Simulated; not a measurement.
## Molecular dynamics, with input and output: C4H3S

C4H3S, multiplicity 2, SMILES [c]1ccsc1, computed with UKS revPBE/def2-SVP.

The geometry comes from this level: PBE0-D4/def2-TZVP. Figures and captions count atoms from 1; the log counts them from 0 in places.

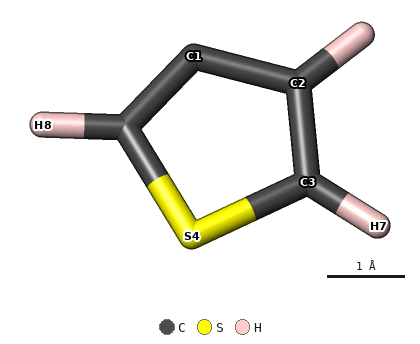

Figure 1. The input geometry (stick view, seen at a tilt; atoms are numbered from 1 in the order of the input).

Input:
```yaml
crystal:
  periodic: [false, false, false]
  atoms:
    - {symbol: C, position_ang: [-0.997166, 0.465468, 0.440806]}
    - {symbol: C, position_ang: [0.359948, 0.740659, 0.672986]}
    - {symbol: C, position_ang: [1.129387, -0.087089, -0.096574]}
    - {symbol: S, position_ang: [0.185515, -1.143135, -1.050274]}
    - {symbol: C, position_ang: [-1.295269, -0.503655, -0.442675]}
    - {symbol: H, position_ang: [0.748265, 1.486961, 1.350928]}
    - {symbol: H, position_ang: [2.207156, -0.130556, -0.152137]}
    - {symbol: H, position_ang: [-2.245740, -0.885650, -0.778761]}
basis:
  gaussian: {orbitals: def2-SVP}
magnetization: {spin_polarized: true, initial_magnetization: 1}
hamiltonian: {xc: {name: revPBE}}
md: {timestep: 1 fs, n_steps: 20, ensemble: nvt_langevin, temperature: 1000, initial_velocities: maxwell_boltzmann, friction: 0.01, seed: 654}
```

Launched with:
```bash
dft run in.yaml --threads 4 --pin off --events-out ev --progress --plain --max-ram 10444MiB
```

Output:
```
Functional definition: revPBE
  name "revPBE"
  cite "Zhang & Yang, Phys. Rev. Lett. 80, 890 (1998) doi:10.1103/PhysRevLett.80.890"
  cite "Perdew, Burke & Ernzerhof, Phys. Rev. Lett. 77, 3865 (1996) doi:10.1103/PhysRevLett.77.3865"
  parameter kappa = 1.245
  parameter beta = 0.06672455060314922
  exchange = pbe_x(kappa = kappa, mu = beta*pi^2/3)
  correlation = pbe_c(beta = beta)
1011 factors; their error is unknown
mean field evaluation 1: about -15005.0834 eV, gradient 5.2e1 eV
mean field evaluation 2: about -14949.5809 eV, gradient 1.1e2 eV
mean field evaluation 4: about -15017.6055 eV, gradient 2.1e1 eV
mean field evaluation 8: about -15019.9501 eV, gradient 1.3e-1 eV
mean field evaluation 16: about -15019.8870 eV, gradient 2.0e-3 eV
mean field -15019.88698863 eV, -551.9706659871 hartree, gradient 6.8e-5 eV, S^2 0.756600; 0 other end points of the search recorded, 0 dependent functions left out
the calculation of the forces begins
reference -15019.88702129 eV, -551.9706671872 hartree; 22, 21 occupied and 67, 68 virtual orbitals, 1011 factors
md step     0: t =     0.00 fs  T =   875.0 K  F+E_penalty+E_count = -15019.88698863 eV  E_kin = 0.904820 eV  (34 SCF iters)
these checks for a lower state are left out or cut short: starts, cluster_reference, orbital_swaps, neighbouring_geometries, increment
1011 factors; their error is unknown
mean field -15019.80099161 eV, -551.9675056549 hartree, gradient 2.3e-5 eV, S^2 0.756616; 0 other end points of the search recorded, 0 dependent functions left out
[... from here on the field's lines of each further geometry are left out, up to the last ...]
md step     1: t =     1.00 fs  T =   816.4 K  F+E_penalty+E_count = -15019.80099161 eV  E_kin = 0.844237 eV  (35 SCF iters)
md step     2: t =     2.00 fs  T =   573.0 K  F+E_penalty+E_count = -15019.68176615 eV  E_kin = 0.592493 eV  (35 SCF iters)
md step     3: t =     3.00 fs  T =   499.2 K  F+E_penalty+E_count = -15019.59487395 eV  E_kin = 0.516219 eV  (36 SCF iters)
md step     4: t =     4.00 fs  T =   450.9 K  F+E_penalty+E_count = -15019.51867350 eV  E_kin = 0.466285 eV  (36 SCF iters)
md step     5: t =     5.00 fs  T =   461.0 K  F+E_penalty+E_count = -15019.46886323 eV  E_kin = 0.476753 eV  (36 SCF iters)
md step     6: t =     6.00 fs  T =   436.3 K  F+E_penalty+E_count = -15019.44177381 eV  E_kin = 0.451181 eV  (36 SCF iters)
md step     7: t =     7.00 fs  T =   360.1 K  F+E_penalty+E_count = -15019.41085853 eV  E_kin = 0.372387 eV  (36 SCF iters)
md step     8: t =     8.00 fs  T =   358.7 K  F+E_penalty+E_count = -15019.39433756 eV  E_kin = 0.370949 eV  (35 SCF iters)
md step     9: t =     9.00 fs  T =   413.0 K  F+E_penalty+E_count = -15019.45075259 eV  E_kin = 0.427101 eV  (36 SCF iters)
md step    10: t =    10.00 fs  T =   506.9 K  F+E_penalty+E_count = -15019.54681340 eV  E_kin = 0.524178 eV  (35 SCF iters)
md step    11: t =    11.00 fs  T =   589.0 K  F+E_penalty+E_count = -15019.59075129 eV  E_kin = 0.609045 eV  (36 SCF iters)
md step    12: t =    12.00 fs  T =   616.8 K  F+E_penalty+E_count = -15019.58415672 eV  E_kin = 0.637860 eV  (36 SCF iters)
md step    13: t =    13.00 fs  T =   572.5 K  F+E_penalty+E_count = -15019.53300476 eV  E_kin = 0.592049 eV  (36 SCF iters)
md step    14: t =    14.00 fs  T =   538.2 K  F+E_penalty+E_count = -15019.46192365 eV  E_kin = 0.556570 eV  (35 SCF iters)
md step    15: t =    15.00 fs  T =   541.4 K  F+E_penalty+E_count = -15019.41952426 eV  E_kin = 0.559868 eV  (37 SCF iters)
md step    16: t =    16.00 fs  T =   607.8 K  F+E_penalty+E_count = -15019.40842564 eV  E_kin = 0.628519 eV  (36 SCF iters)
md step    17: t =    17.00 fs  T =   497.2 K  F+E_penalty+E_count = -15019.36712362 eV  E_kin = 0.514177 eV  (36 SCF iters)
md step    18: t =    18.00 fs  T =   418.4 K  F+E_penalty+E_count = -15019.30261170 eV  E_kin = 0.432673 eV  (36 SCF iters)
md step    19: t =    19.00 fs  T =   435.4 K  F+E_penalty+E_count = -15019.28066073 eV  E_kin = 0.450243 eV  (36 SCF iters)
the calculation of the forces begins
reference -15019.28505312 eV, -551.9485452652 hartree; 22, 21 occupied and 67, 68 virtual orbitals, 1011 factors
1011 factors; their error is unknown
mean field evaluation 192: about -15019.3485 eV, gradient 4.2e-1 eV
mean field -15019.28501983 eV, -551.9485440417 hartree, gradient 2.3e-5 eV, S^2 0.758389; 1 other end points of the search recorded, 0 dependent functions left out
the calculation of the forces begins
reference -15019.28505312 eV, -551.9485452652 hartree; 22, 21 occupied and 67, 68 virtual orbitals, 1011 factors
md step    20: t =    20.00 fs  T =   462.6 K  F+E_penalty+E_count = -15019.28501983 eV  E_kin = 0.478336 eV  (38 SCF iters)
```

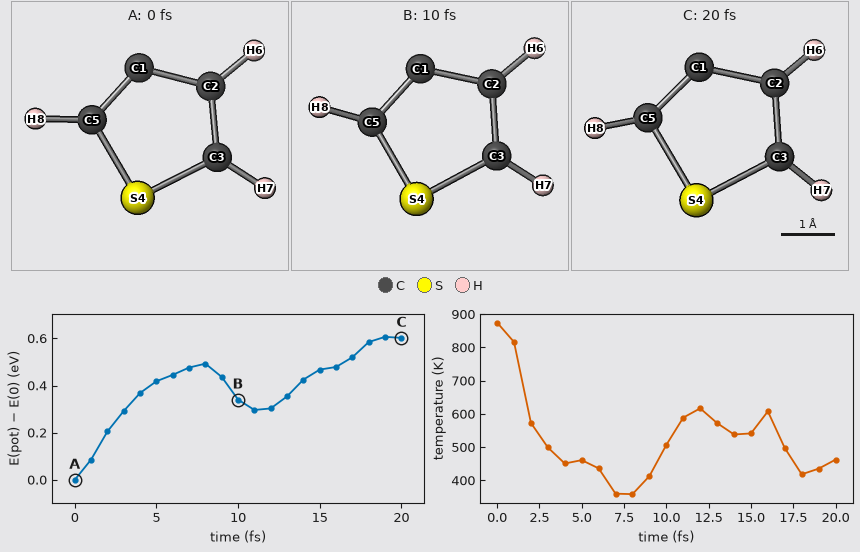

Figure 2. Frames of the molecular dynamics (ball-and-stick, seen on its broad side) above the curves, on which the letters mark them. The trajectory kept here has 21 frames over 20 fs. The temperature starts at 875 K, ranges from 359 to 875 K and averages 526 K over the second half. The potential energy ends 0.602 eV above its first value. After an unweighted best fit of the last frame on the first, the root-mean-square displacement is 0.14 Å.

```
Total energy: -15019.28505312 eV, -551.9485452652 hartree
Atom 0 at    -1.040217     0.459565     0.427860 Å, force    -0.075933     0.698722    -0.330949 eV/Å
Atom 1 at     0.347391     0.791708     0.762656 Å, force    -1.203468    -1.819912    -2.317231 eV/Å
Atom 2 at     1.137684    -0.085367    -0.002498 Å, force    -3.045950    -0.322057     0.174191 eV/Å
Atom 3 at     0.195790    -1.245448    -1.006342 Å, force     0.222053     1.566165     0.587063 eV/Å
Atom 4 at    -1.388189    -0.387194    -0.593050 Å, force     3.638667     0.082614     1.727427 eV/Å
Atom 5 at     0.686697     1.731302     1.176123 Å, force     0.195634     0.313770     0.691310 eV/Å
Atom 6 at     2.152115    -0.047760    -0.223868 Å, force     2.535135     0.046763    -0.115378 eV/Å
Atom 7 at    -2.157395    -0.970510    -0.988795 Å, force    -2.266139    -0.566065    -0.416431 eV/Å
Dipole moment:     0.129081     0.020612    -0.066790 e Å
```

Trajectory as extended XYZ (Å, eV, eV/Å), 12 of the 21 frames kept, from step=0 to step=20:
```
8
Properties=species:S:1:pos:R:3:forces:R:3 step=0 time_fs=0.0 energy=-15019.88699 temperature=875.0
C    -0.9972    0.4655    0.4408   -0.4860   0.7627   0.7056
C     0.3599    0.7407    0.6730   -0.2003   0.4923   0.4541
C     1.1294   -0.0871   -0.0966    0.5245  -0.1510  -0.1462
S     0.1855   -1.1431   -1.0503    0.2791  -0.9526  -0.8765
C    -1.2953   -0.5037   -0.4427   -0.4418  -0.2990  -0.2677
H     0.7483    1.4870    1.3509    0.2552   0.4514   0.4100
H     2.2072   -0.1306   -0.1521    0.6670  -0.0386  -0.0452
H    -2.2457   -0.8857   -0.7788   -0.5977  -0.2651  -0.2341
8
Properties=species:S:1:pos:R:3:forces:R:3 step=2 time_fs=2.0 energy=-15019.68177 temperature=573.0
C    -0.9883    0.4654    0.4350   -0.9177   0.4785   0.2985
C     0.3534    0.7443    0.6719   -0.0241   1.5692   1.3664
C     1.1063   -0.0839   -0.0914    3.5881  -0.2698  -0.4141
S     0.1847   -1.1542   -1.0397    0.5936  -1.1682  -1.2112
C    -1.2738   -0.4984   -0.4759   -0.0239   0.8265   0.9550
H     0.7284    1.5310    1.3510    0.0693  -0.2029  -0.1427
H     2.2576   -0.0656   -0.1591   -1.5740  -0.2248   0.0195
H    -2.2546   -0.7849   -0.7009   -1.7113  -1.0086  -0.8713
8
Properties=species:S:1:pos:R:3:forces:R:3 step=4 time_fs=4.0 energy=-15019.51867 temperature=450.9
C    -0.9839    0.4652    0.4312   -1.2261   0.3196   0.0154
C     0.3464    0.7475    0.6783    0.0590   1.8663   1.5969
C     1.0931   -0.0777   -0.0865    4.3545  -0.2616  -0.5613
S     0.1827   -1.1646   -1.0348    1.0341  -1.1745  -1.3437
C    -1.2553   -0.4896   -0.5040   -3.1009   0.6848   1.1462
H     0.7098    1.5478    1.3574    0.0758  -0.3596  -0.2751
H     2.2581    0.0015   -0.1725   -1.9335  -0.4801   0.0413
H    -2.3317   -0.7376   -0.6525    0.7371  -0.5950  -0.6197
8
Properties=species:S:1:pos:R:3:forces:R:3 step=5 time_fs=5.0 energy=-15019.46886 temperature=461.0
C    -0.9841    0.4633    0.4285   -1.2792   0.3351  -0.0431
C     0.3425    0.7499    0.6850   -0.0103   1.5186   1.2443
C     1.0903   -0.0736   -0.0844    3.7407  -0.2731  -0.5178
S     0.1818   -1.1710   -1.0335    1.2437  -1.0827  -1.3169
C    -1.2492   -0.4846   -0.5180   -4.1614   0.6232   1.3010
H     0.7013    1.5497    1.3503    0.1837  -0.1323  -0.0632
H     2.2276    0.0270   -0.1814   -1.3123  -0.5209   0.0117
H    -2.3636   -0.7296   -0.6322    1.5951  -0.4679  -0.6161
8
Properties=species:S:1:pos:R:3:forces:R:3 step=7 time_fs=7.0 energy=-15019.41086 temperature=360.1
C    -0.9849    0.4606    0.4265   -1.3251   0.3566  -0.2212
C     0.3370    0.7586    0.6992   -0.3357   0.0937  -0.0242
C     1.0911   -0.0679   -0.0781    0.6821  -0.4436  -0.1570
S     0.1829   -1.1854   -1.0315    1.2925  -0.6515  -1.0438
C    -1.2504   -0.4703   -0.5443   -4.0058   0.6579   1.7008
H     0.6834    1.5489    1.3227    0.6074   0.8281   0.7540
H     2.1394    0.0598   -0.1943    1.4830  -0.3324  -0.2413
H    -2.3691   -0.7214   -0.6066    1.6016  -0.5088  -0.7672
8
Properties=species:S:1:pos:R:3:forces:R:3 step=9 time_fs=9.0 energy=-15019.45075 temperature=413.0
C    -0.9876    0.4602    0.4220   -1.3073   0.5102  -0.2068
C     0.3325    0.7659    0.7139   -0.1544  -0.3041  -0.5163
C     1.0940   -0.0643   -0.0715   -0.9911  -0.5587   0.1447
S     0.1855   -1.1983   -1.0289    1.0024  -0.1273  -0.7117
C    -1.2654   -0.4529   -0.5634   -1.6343   0.7020   1.8047
H     0.6851    1.5815    1.3052    0.5101   0.7371   0.7180
H     2.1081    0.0744   -0.2230    2.7301  -0.1333  -0.3774
H    -2.3146   -0.7391   -0.6170   -0.1554  -0.8259  -0.8552
8
Properties=species:S:1:pos:R:3:forces:R:3 step=11 time_fs=11.0 energy=-15019.59075 temperature=589.0
C    -0.9948    0.4565    0.4165   -1.2027   0.8860   0.1366
C     0.3269    0.7679    0.7280    0.4892   0.8888   0.0307
C     1.0941   -0.0618   -0.0618    1.4535  -0.3401  -0.3411
S     0.1888   -1.2109   -1.0254    0.6594   0.3736  -0.4022
C    -1.2858   -0.4337   -0.5716    0.4184   0.3451   1.4178
H     0.6987    1.6553    1.3053   -0.1884  -0.7597  -0.2337
H     2.1717    0.0762   -0.2669   -0.0670  -0.3620   0.1879
H    -2.2685   -0.7986   -0.6596   -1.5625  -1.0318  -0.7960
8
Properties=species:S:1:pos:R:3:forces:R:3 step=13 time_fs=13.0 energy=-15019.53300 temperature=572.5
C    -1.0039    0.4505    0.4127   -0.8901   1.4765   0.7675
C     0.3257    0.7719    0.7380    0.6774   1.5282   0.1337
C     1.0983   -0.0613   -0.0496    2.7131  -0.3175  -0.7827
S     0.1913   -1.2243   -1.0205    0.4934   0.8335  -0.1044
C    -1.3040   -0.4114   -0.5725   -0.8762  -1.5504   0.2806
H     0.7080    1.7219    1.2958   -0.6067  -1.7241  -0.7051
H     2.2310    0.0613   -0.2996   -1.6849  -0.3950   0.6637
H    -2.2800   -0.9031   -0.7355    0.1740   0.1487  -0.2534
8
Properties=species:S:1:pos:R:3:forces:R:3 step=15 time_fs=15.0 energy=-15019.41952 temperature=541.4
C    -1.0156    0.4472    0.4138   -0.3960   1.8269   1.1590
C     0.3298    0.7801    0.7492    0.1523   0.4992  -0.7827
C     1.1074   -0.0666   -0.0377    2.2378  -0.2335  -0.7479
S     0.1950   -1.2349   -1.0165    0.3283   1.2066   0.1639
C    -1.3236   -0.3918   -0.5742   -1.8430  -3.2779  -0.7868
H     0.6958    1.7315    1.2572   -0.3864  -1.2220  -0.2828
H     2.2375    0.0337   -0.3119   -1.6791  -0.2687   0.8019
H    -2.2995   -1.0020   -0.8285    1.5860   1.4693   0.4754
8
Properties=species:S:1:pos:R:3:forces:R:3 step=16 time_fs=16.0 energy=-15019.40843 temperature=607.8
C    -1.0215    0.4486    0.4149   -0.1846   1.8147   1.1416
C     0.3333    0.7863    0.7559   -0.4185  -0.9398  -1.7195
C     1.1143   -0.0700   -0.0305    1.2988  -0.2051  -0.5687
S     0.1959   -1.2385   -1.0150    0.2652   1.3680   0.3040
C    -1.3371   -0.3846   -0.5761   -1.5814  -3.5297  -0.9746
H     0.6841    1.7099    1.2269    0.0428  -0.0926   0.3739
H     2.2183    0.0158   -0.3078   -1.0543  -0.1644   0.7138
H    -2.2926   -1.0288   -0.8761    1.6320   1.7490   0.7295
8
Properties=species:S:1:pos:R:3:forces:R:3 step=18 time_fs=18.0 energy=-15019.30261 temperature=418.4
C    -1.0319    0.4518    0.4198    0.0372   1.4641   0.6500
C     0.3401    0.7954    0.7651   -1.5708  -3.9777  -3.4285
C     1.1302   -0.0776   -0.0162   -1.9291  -0.2205   0.1145
S     0.1957   -1.2429   -1.0119    0.2516   1.5536   0.5114
C    -1.3651   -0.3806   -0.5835    0.2781  -2.5689  -0.2953
H     0.6715    1.6762    1.1722    0.9621   2.4372   1.6697
H     2.1590   -0.0226   -0.2746    1.5483   0.0544   0.1262
H    -2.2326   -1.0246   -0.9391    0.4226   1.2580   0.6520
8
Properties=species:S:1:pos:R:3:forces:R:3 step=20 time_fs=20.0 energy=-15019.28502 temperature=462.6
C    -1.0402    0.4596    0.4279   -0.0759   0.6987  -0.3309
C     0.3474    0.7917    0.7627   -1.2035  -1.8199  -2.3172
C     1.1377   -0.0854   -0.0025   -3.0459  -0.3221   0.1742
S     0.1958   -1.2454   -1.0063    0.2221   1.5662   0.5871
C    -1.3882   -0.3872   -0.5930    3.6387   0.0826   1.7274
H     0.6867    1.7313    1.1761    0.1956   0.3138   0.6913
H     2.1521   -0.0478   -0.2239    2.5351   0.0468  -0.1154
H    -2.1574   -0.9705   -0.9888   -2.2661  -0.5661  -0.4164
```

Summary:

| quantity | value |
| --- | --- |
| outcome | finished |
| mean temperature over the second half | 526 K |
| trajectory | 20 steps, 20 fs |
| ensemble | nvt_langevin |
| temperature in the input | 1000 K |
| time step | 1 fs |
| potential energy (last step) | −15019.2851 eV |
| ⟨S²⟩ (last step) | 0.758 |
| SCF solution under orbital rotations (last step) | stable |
| largest force (length of the vector) (last step) | 4.029 eV/Å |
| dipole moment (last step) | 0.71 D |
| hardware | 4 threads of Arm Neoverse V2, 23 GiB of memory available, shared host |
| wall time | 26 s (CPU time 95 s) |
| peak memory | 0.42 GiB |

So short a trajectory is not equilibrated. The logged temperature at the start can lie below the typed one, since it is counted over all degrees of freedom. The temperature stays far from the 1000 K of the thermostat over the second half: the run isn't equilibrated.
